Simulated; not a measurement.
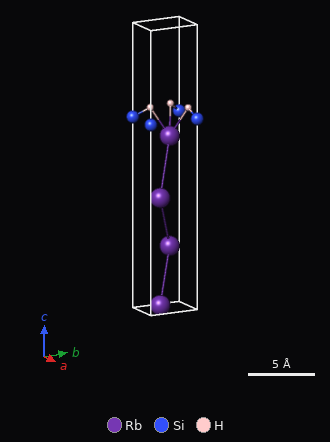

Figure 1. The structure (ball-and-stick view of the cell of the calculation, with the vacuum cut short, seen slightly off an axis). An atom can appear more than once, as a periodic image.

# Rb₄SiH₃: single-point calculation

System: Rb₄SiH₃ (slab, 8 atoms in the cell).
Method: DFT PBE, scalar-relativistic, plane waves, PAW, no spin polarisation.

The structure derives from a Materials Project entry. It belongs to a series of runs on one base structure; here: SiH3 at a hollow Rb-Rb-Rb site.

**Input**
```yaml
crystal:
  lattice:
    - [5.08820698, 0.0, 0.0]
    - [-2.54410349, 4.4065165, 0.0]
    - [0.0, 0.0, 32.2126971285]
  atoms:
    - { symbol: Rb, position: [0.6666666665, 0.3333333335, 0.2638711054] }
    - { symbol: Rb, position: [0.3333333335, 0.666666667, 0.3949072935] }
    - { symbol: Rb, position: [0.6666666665, 0.3333333335, 0.5208145768] }
    - { symbol: Rb, position: [0.3333333335, 0.666666667, 0.6583452933] }
    - { symbol: Si, position: [1.0, 1.0000000005, 0.7073381637] }
    - { symbol: H, position: [0.2157970875, 0.2937542336, 0.7295038335] }
    - { symbol: H, position: [0.7062457667, 0.9220428545, 0.7295038335] }
    - { symbol: H, position: [0.0779571463, 0.7842029129, 0.7295038335] }
basis:
  ecutwfc: 600.0
  fft_grid_basis: typed
kpoints:
  mp_grid: { grid: [15, 15, 1] }
hamiltonian:
  xc: pbe
  pseudopotentials: { kind: paw }
scf:
  occupations: { method: gaussian, width: 0.1 }
output:
  forces: true
  eigenvalues: true
  band_densities:
    - { e_range: [-2.0, -1.0] }
    - { e_range: [-1.0, -0.5] }
    - { e_range: [-0.5, -0.25] }
    - { e_range: [-0.25, 0.0] }
    - { e_range: [0.0, 0.25] }
    - { e_range: [0.25, 0.5] }
    - { e_range: [0.5, 1.0] }
    - { e_range: [1.0, 1.5] }
  band_residual_tolerance: 1.0e-05
  write_potential: true
  elf: true
  write_density: true
  volumetric_format: npy
efield:
  axis: 3
  dipole_correction: true
  ramp_width: 0.04
checkpoint:
  read: start.run
  write: ck
  compress: false
  write_wavefunctions: false
  write_every: 100000
```

Run as:
```bash
dft run input.yaml --threads 1 --pin off --max-ram 2211MiB --backend cpu --events-out ev --progress --plain --runs-dir out
```

**The program's output**
```
Warning: checkpoint.read: spin treatment differs: saved collinear, current unpolarized; the saved charge density seeds this run and the saved magnetisation is not carried: this deck is unpolarised; the saved density holds an absolute magnetisation of 1.7e-5 μB; saved orbitals and DFT+U occupations are not carried; the saved PAW projector densities are carried summed over spin
Warning: checkpoint.read: the saved run's efield ramp began at efield.ramp_position = 0.980000, but the saved density leaves too little vacuum round it, so this run places its ramp from its own atoms (work_function.ramp_position in the report). The Fermi level and the eigenvalues can then be counted from another zero than the saved run's; to compare levels, type one efield.ramp_position in both inputs.
Engine: dft, aarch64-unknown-linux-gnu
Pseudopotentials: kind: paw
Pseudopotential: Rb, paw, valence charge 9, recommended cutoff 420 eV (normal), Rb.paw
Pseudopotential: Si, paw, valence charge 4, recommended cutoff 420 eV (normal), Si.paw
Pseudopotential: H, paw, valence charge 1, recommended cutoff 420 eV (normal), H.paw
Functional definition: PBE
  parameter kappa = 0.804
  parameter beta = 0.06672455060314922
  exchange = pbe_x(kappa = kappa, mu = beta*pi^2/3)
  correlation = pbe_c(beta = beta)
Crystal: 8 atoms, lattice volume = 722.250 Å³
Basis set: ecut = 600 eV, 24027 PW (Γ), exchange–correlation on 90×90×540 points (8 copies of the dense FFT grid, shifted against one another)
Bands: 30, of which v1, the nominal top of the filled ones, is band 22 counted from 1 (21 counted from 0)
Symmetry: 3 space group operations
Space group: P3 (ITA 143), of the structure as read, at distance tolerance 9.0e-5 Å
k-points: 39 of 225 (time reversal used)
Non-local potential: Rb, projectors of the file, l = 0: 3, l = 1: 2, l = 2: 2
Non-local potential: Si, projectors of the file, l = 0: 2, l = 1: 2, l = 2: 2
Non-local potential: H, projectors of the file, l = 0: 2, l = 1: 1
PAW form: soft (Blöchl's): semilocal exchange-correlation on the pseudo side does not see the compensation charge
PAW one-centre angular grid: Rb, 110 points (default); XC on 64 Gauss nodes
PAW one-centre angular grid: Si, 110 points (default); XC on 64 Gauss nodes
PAW one-centre angular grid: H, 110 points (default); XC on 64 Gauss nodes
Initial density: read from a saved state, or passed on in memory by an earlier SCF of this step, an earlier step, the calling program or the single point that the run made first
Initial wavefunctions: pseudopotential atomic-orbital guess
Functional: x = pbe(κ = 0.804, μ = 0.2195149727645171), c = pbe(β = 0.06672455060314922)
iter 1 solved again at ethr=7.15e-6 eV; its pass at ethr=3.10e-3 eV (dr2=3.08e-3 eV) is discarded
SCF iter   1: F=—  HF=-13752.498887 eV  |F-HF|=—  |Δ(HF+E_count)|=         —  Δρ=1.05e-4  dr2=3.30e-3  ethr=7.15e-6  p=-0.407 e·Å  D=-1.02e-1 V/Å  ΔV_dip=3.28 eV  dr2_dipole=2.61e-5  V_vac-E_F(+/−)=5.54/2.26 eV  ⟨swp⟩=3.3  Hψ=11198  notcnv=0  defer=1
efield: sawtooth ramp at fractional position 0.9767 (placed from the atoms, in the widest stretch of the axis that holds none; the zero of the levels goes with the place), width 0.0400; the density the first Hamiltonian is built on has a dipole p = -0.407 e·Å; the dipole correction subtracts the counter field D = -1.02e-1 V/Å, which shifts the + side's vacuum level by +3.28 eV against the − side's; the planar-averaged density in the ramp window peaks in size at 2.6e-6 e/Å³
preconditioner: auto → LDOS  [metal: Δε(μ)=0.035 eV  Ē_g=3.525 eV  σ=0.100 eV  W_gap=0.19  n_scr=70 (ndim 8)  ℏωp=4.1 eV  f_vac=0.412  D(μ)=2.78/eV (n_scr^D=8)  β→1.0]
SCF iter   2: F=—  HF=-13752.498543 eV  |F-HF|=—  |Δ(HF+E_count)|=   3.44e-4  Δρ=3.59e-5  dr2=6.10e-5  ethr=7.15e-6  p=-0.405 e·Å  D=-1.02e-1 V/Å  ΔV_dip=3.27 eV  dr2_dipole=1.55e-6  V_vac-E_F(+/−)=5.55/2.28 eV  ⟨swp⟩=1.1  Hψ=1172  notcnv=0
SCF iter   3: F=—  HF=-13752.498547 eV  |F-HF|=—  |Δ(HF+E_count)|=   3.45e-6  Δρ=3.20e-5  dr2=2.69e-5  ethr=1.42e-7  p=-0.406 e·Å  D=-1.02e-1 V/Å  ΔV_dip=3.28 eV  dr2_dipole=8.12e-8  V_vac-E_F(+/−)=5.56/2.28 eV  ⟨swp⟩=2.0  Hψ=1858  notcnv=0
SCF iter   4: F=—  HF=-13752.498542 eV  |F-HF|=—  |Δ(HF+E_count)|=   4.97e-6  Δρ=5.40e-6  dr2=1.23e-6  ethr=6.26e-8  p=-0.405 e·Å  D=-1.02e-1 V/Å  ΔV_dip=3.27 eV  dr2_dipole=4.54e-7  V_vac-E_F(+/−)=5.56/2.29 eV  ⟨swp⟩=2.2  Hψ=1847  notcnv=0
SCF iter   5: F=—  HF=-13752.498542 eV  |F-HF|=—  |Δ(HF+E_count)|=   7.03e-8  Δρ=3.05e-6  dr2=4.32e-7  ethr=2.33e-10  p=-0.406 e·Å  D=-1.02e-1 V/Å  ΔV_dip=3.27 eV  dr2_dipole=2.65e-10  V_vac-E_F(+/−)=5.56/2.28 eV  ⟨swp⟩=28.9  Hψ=12808  notcnv=0
SCF iter   6: F=-13752.498542 eV  HF=-13752.498542 eV  |F-HF|=5.76e-9  |Δ(HF+E_count)|=   6.31e-8  Δρ=7.95e-7  dr2=1.22e-8  ethr=2.33e-10  p=-0.406 e·Å  D=-1.02e-1 V/Å  ΔV_dip=3.27 eV  dr2_dipole=1.77e-10  V_vac-E_F(+/−)=5.56/2.28 eV  ⟨swp⟩=15.2  Hψ=10092  notcnv=0
SCF 1 converged in 6 iterations: F = -13752.498542 eV  dr2 = 1.22e-8
  greatest PAW one-centre occupation: 0.975 electrons in one spin orbital (limit 2), on the Rb atom at site 2 (counted from 0), in its partial waves of l = 0
```

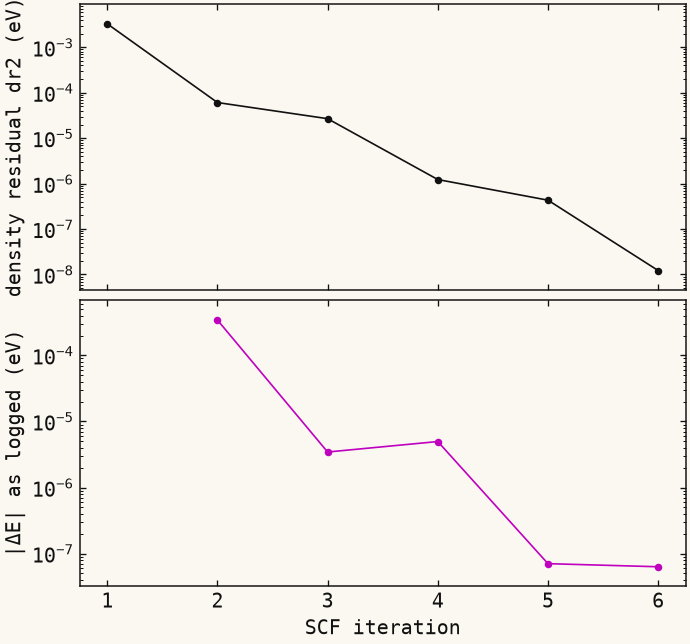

Figure 2. Convergence of the self-consistent field: density residual dr2 and size of the energy change against the SCF iteration. The residual falls at every step.

```
WARN: The output density's exchange-correlation potential varies sharply where the density is thin. Do not read a vacuum level from v_tot or v_xc, or from such a field of the output density. On a cell that repeats whose density bears no net charge and no dipole along the vacuum's axis use v_es (v_loc + v_h of the components); under efield.dipole_correction with no amplitude use v_es + v_field, which holds any external_charges[].barrier, or the levels of the report's work_function block, which leave it out; under a non-zero efield.amplitude the vacuum is tilted and has no level; on a cell that repeats and bears such a dipole with no correction it is tilted too, and efield.dipole_correction with no amplitude gives each side of its ramp a level where efield: is served; in a cell that repeats whose density bears a net charge (total_charge, or a fill off its count) it is curved and has none; of a slab under crystal.periodic whose density bears no net charge use v_es, which has a level on each side, short of where the two are joined; of another it falls or rises all the way out and has none; of a slab beside external_charges read slab_vacuum_level instead, which it has where they leave it neutral. The grid or the basis barely resolves most such structure, and the values can differ between equally converged runs; as a rule a tighter scf.convergence.dr2_threshold does not remove it. Where the density itself ripples (under the LDA too) a higher basis.ecutwfc lessens it. The files hold the spikes' plane waves up to the density's cutoff. Files: v_tot_of_output_density and the like, and their columns of v_z.tsv (output.write_potential); v_xc_of_output_density and the like, and their columns of v_comp_z.tsv (output.write_potential_components). Measured: with its Gaussian average of σ = 0.25 Å subtracted twice, the exchange-correlation potential is over 0.1 eV at 85 of the grid points where the equally averaged density (valence and model cores) is under 1e-3 e/Å³, and 0.405 eV at the most among them, at an averaged density of 8.6e-4 e/Å³. The input density's (outcome.potential() and, of a run that writes arrays, v_tot and v_xc) is over 0.1 eV, so measured, at 79 points of its own thin density, 0.405 eV at the most. See output.write_potential in the manual, Limitations
SCF converged after 6 iterations
Free energy (F): -13752.498542 eV
Harris-Foulkes:  -13752.498542 eV  (|F-HF|=5.76e-9)
Internal energy: -13752.484371 eV  (E = F + TS)
E sigma→0 (E₀):  -13752.491457 eV
Entropy (-TS):   -0.014170 eV (-1.771 meV/atom)
Fermi energy:    -0.817706 eV
Dipole field:    D = -0.101620 V/Å  (p = -0.405608 e·Å, saw-weighted, corrected)
Work function:   Φ+ = 5.5580 eV   Φ− = 2.2845 eV
Levels:          The Fermi level and band energies are counted from a zero that moves with the ramp; work functions are not
--- Per-component energies (eV) ---
  E_band       = -600.915981
  E_kinetic    = 844.720714
  E_local      = -10444.528787  (includes V_loc(G=0)·N_el)
  E_nonlocal   = 724.920675
  E_hartree    = 4523.971223
  E_xc         = -599.408439
  E_vxc        = -622.325651  (∫ρ·V_xc dr)
  E_paw        = -10986.494390  (= ΣΔE_a)
  E_vpaw       = -152.345749  (= ΣTr[D̂ρ^β])
  E_aug_tail   = -0.000165  (compensation charges beyond the density's cutoff)
  E_efield     = 0.020609  (sawtooth field / dipole correction)
  E_vefield    = 0.701632  (∫n·V_field dr)
  E_ewald      = 2184.314189
  E_smearing   = -0.014170  (= −TS)
  E_closure    = -0.000000  (closes the sum)
  Σ components = -13752.498542   (vs F -13752.498542, Δ=0.00e0)
--- Forces (eV/Å), atoms counted from 1 ---
  atom   1  Rb     0.00000000    -0.00000000     0.01796041
  atom   2  Rb     0.00000000     0.00000000    -0.02949861
  atom   3  Rb     0.00000000    -0.00000000     0.01237939
  atom   4  Rb     0.00000000    -0.00000000    -0.00381877
  atom   5  Si    -0.00000000     0.00000000     0.00358836
  atom   6  H      0.00419490    -0.00009558    -0.00020100
  atom   7  H     -0.00201467     0.00368068    -0.00020100
  atom   8  H     -0.00218023    -0.00358510    -0.00020100
  max |Σ_I F_I| component: 7.80e-6 eV/Å
--- Band table (eV; the first three rows and the last of 39) ---
  k-point 0: bands = ["-29.8919", "-29.8383", "-29.7249", "-28.1852", "-13.9967", "-13.9472", "-13.9338", "-13.9338", "-13.8824", "-13.8824", "-13.8072", "-13.7789", "-13.7789", "-12.4150", "-12.2790", "-12.2790", "-8.8434", "-3.8135", "-3.8135", "-2.6168", "-2.1963", "-1.8912", "-1.2919", "-0.1554", "0.4111", "1.1432", "1.8494", "2.2795", "2.6069", "2.6069"]
  k-point 1: bands = ["-29.8918", "-29.8382", "-29.7248", "-28.1851", "-13.9962", "-13.9467", "-13.9366", "-13.9345", "-13.8854", "-13.8831", "-13.8069", "-13.7817", "-13.7796", "-12.4137", "-12.2838", "-12.2799", "-8.8341", "-3.8467", "-3.8192", "-2.5739", "-2.1574", "-1.8599", "-1.2519", "-0.1364", "0.4381", "1.1652", "1.8643", "2.2676", "2.4667", "2.5212"]
  k-point 2: bands = ["-29.8915", "-29.8379", "-29.7245", "-28.1848", "-13.9950", "-13.9459", "-13.9443", "-13.9364", "-13.8938", "-13.8851", "-13.8061", "-13.7897", "-13.7815", "-12.4101", "-12.2973", "-12.2826", "-8.8078", "-3.9387", "-3.8352", "-2.4469", "-2.0444", "-1.7675", "-1.1343", "-0.0806", "0.5165", "1.2274", "1.8870", "2.0446", "2.1996", "2.3304"]
  k-point 38: bands = ["-29.8894", "-29.8358", "-29.7224", "-28.1821", "-13.9854", "-13.9801", "-13.9794", "-13.9346", "-13.9300", "-13.9285", "-13.8242", "-13.8228", "-13.8011", "-12.3804", "-12.3690", "-12.3362", "-8.5903", "-4.4561", "-4.1187", "-1.2003", "0.0068", "0.0127", "0.0664", "0.2898", "0.3791", "0.5847", "0.8842", "0.9746", "1.1238", "1.3244"]
--- Band densities, each state counted as filled ---
  window                                       electrons  max residual (eV)  cut levels
  e_range: [-2, -1]                             1.040000             2.2e-9           0
  e_range: [-1, -0.5]                           2.026667             3.3e-9           0
  e_range: [-0.5, -0.25]                        1.253333             3.5e-9           0
  e_range: [-0.25, 0]                           0.586667             3.4e-9           0
  e_range: [0, 0.25]                            0.906667             5.0e-6           0
  e_range: [0.25, 0.5]                          0.746667             3.5e-6           0
  e_range: [0.5, 1]                             2.088889             3.0e-6           0
  e_range: [1, 1.5]                             3.368889             3.5e-6           0
```

**File band_densities.tsv**
```
# window	n_electrons	max_residual_ev	n_cut_levels
# fermi_ev = -0.817706
# range_zeros_ev = -0.817706
# range_zeros_ev: from where a range's energies are measured, in spin up and in spin down where the run solves two channels
e_range_-2_-1	1.040000	2.165e-9	0
e_range_-1_-0.5	2.026667	3.336e-9	0
e_range_-0.5_-0.25	1.253333	3.523e-9	0
e_range_-0.25_0	0.586667	3.434e-9	0
e_range_0_0.25	0.906667	4.960e-6	0
e_range_0.25_0.5	0.746667	3.458e-6	0
e_range_0.5_1	2.088889	3.021e-6	0
e_range_1_1.5	3.368889	3.462e-6	0
```

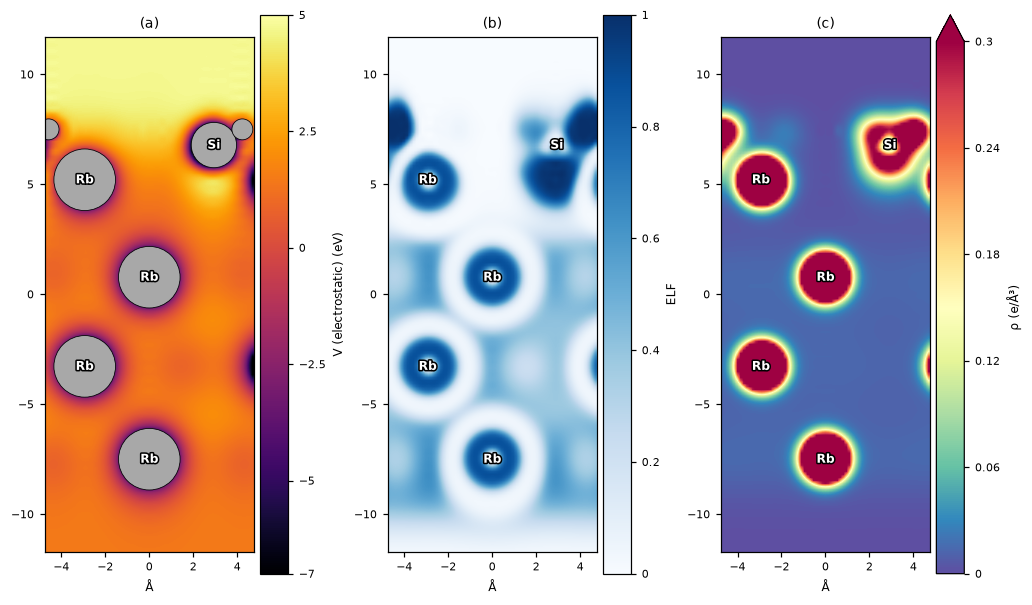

Figure 3. (a) electrostatic potential (local pseudopotential plus Hartree) felt by an electron; (b) electron localisation function; (c) valence pseudo-density on the (110) plane of the calculation cell, a cut from vacuum to vacuum. Grey discs, where drawn, cover atomic cores. Atoms in the plane: Rb and Si. Rb–Rb (5.01 Å): ρ is about 0.01 e/Å³ halfway; the ELF is about 0.20 at the midpoint; no shared electron pair. Rb–Rb (5.14 Å): ρ at the midpoint is about 0.01 e/Å³; the ELF is about 0.20 at the midpoint; no shared electron pair. Rb–Rb (5.32 Å): ρ is about 0.006 e/Å³ halfway; the ELF is about 0.05 at the midpoint; no localised pair between them. The density dies away to nearly zero in the vacuum. The strong features right at Rb lie inside the PAW spheres (semicore, d or f shells) and say nothing about bonding. The fields are those of the smooth PAW valence density.

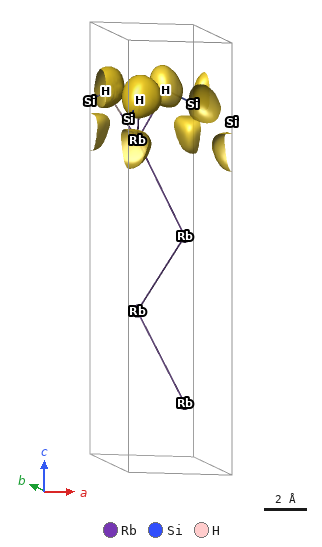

Figure 4. Isosurface of the ELF at 0.85 (yellow), seen slightly off an axis. Only the valence region is drawn (cores and ρ < 0.01 e/Å³ removed). Sticks mark near contacts. Values along the shortest contacts: Si–H (1.52 Å): the ELF climbs to about 1 towards the hydrogen, as it does in any bond to H (a covalent bond by its length). Rb–H (2.84 Å): the ELF climbs to about 1 towards the hydrogen.

**Results in brief**

| quantity | value |
| --- | --- |
| outcome | converged |
| electrons treated | 43 |
| free energy | −13752.4985 eV |
| work function, top face | 5.56 eV |
| work function, bottom face | 2.28 eV |
| Fermi energy | −0.818 eV |
| gap on the k-point mesh | none (metallic) |
| work function (upper face) | 5.56 eV |
| largest force (length of the vector) | 0.029 eV/Å |
| hardware | 1 thread of Arm Neoverse N1, 98 GiB of memory available, shared host |
| wall time | 7.7 min |
| peak memory | 1.6 GiB |

**Notes**

The program warns: the exchange-correlation potential is rough where the density is thin.
